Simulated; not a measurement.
# Bands of HfB₂ along high-symmetry lines

HfB₂ in the hexagonal space group P6/mmm, a = 3.140 Å and c = 3.480 Å. The plot shows bands computed with PBE (a plane-wave cutoff of 420 eV and 12 × 12 × 10 k-points). Dots are the computed points. Zero is the Fermi level.

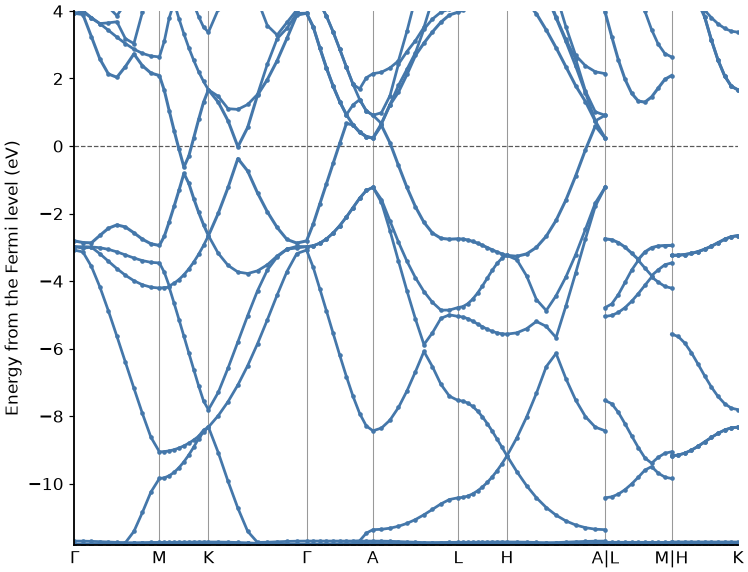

There is no gap: two bands pass through the Fermi level on the path. The lowest of them runs from −3.36 eV between L and M (about 50 % of the way from L) to 0.67 eV between A and Γ (about 40 % of the way from A). Another, higher up, runs from −0.62 eV between K and M (about 50 % of the way from K) to 4.53 eV between H and K (about 20 % of the way from H). The run leaves out spin–orbit coupling, which for Hf splits and shifts bands noticeably.

Measured cost: 5.2 s on 4 threads of AMD EPYC 7B13 (Zen 3), shared host (SCF, bands and DOS, PBE, HfB2, 3 atoms, k-mesh 12×12×10, cutoff 420 eV, dense mesh 24×24×18).
